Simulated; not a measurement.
# Magnetic order in a calculation of MnFeGe

MnFeGe in the hexagonal space group P6₃/mmc. Collinear spins, PBEsol. Red arrows stand for moments up, blue ones for moments down; the arrows' direction in space is only a way to draw them. Other atoms are drawn small. Thin lines mark a cell that repeats in the calculation.

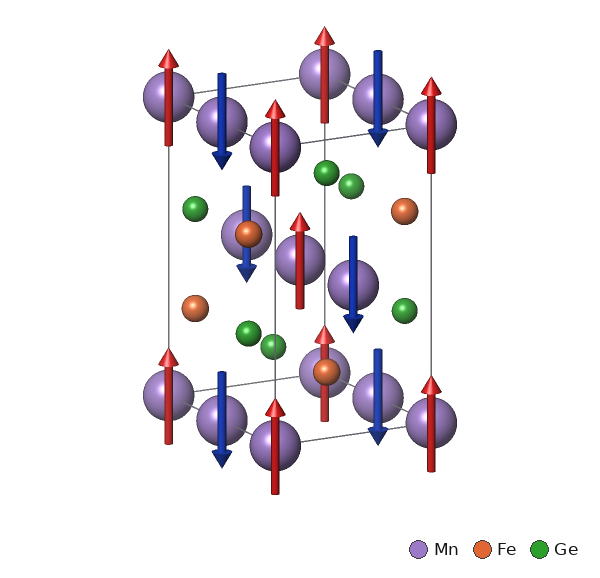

The Mn atoms carry 2.58 μB each, as the program attributes them to the atoms. Counted once each, as many moments point up as down, so the order is antiferromagnetic; the picture shows some atoms more than once. Seen from any one Mn atom, both Mn at 2.52 Å are antiparallel; of the 6 Mn at 4.10 Å, 2 are parallel and 4 antiparallel; of the 12 Mn at 4.82 Å, 8 are parallel and 4 antiparallel. One run doesn't tell whether another order has a lower energy.

Measured cost: 100 s on 4 threads of Arm Neoverse V2, shared host (SCF, PBEsol, spin-polarised, MnFeGe, 12 atoms, k-mesh 10×5×8, cutoff 420 eV).
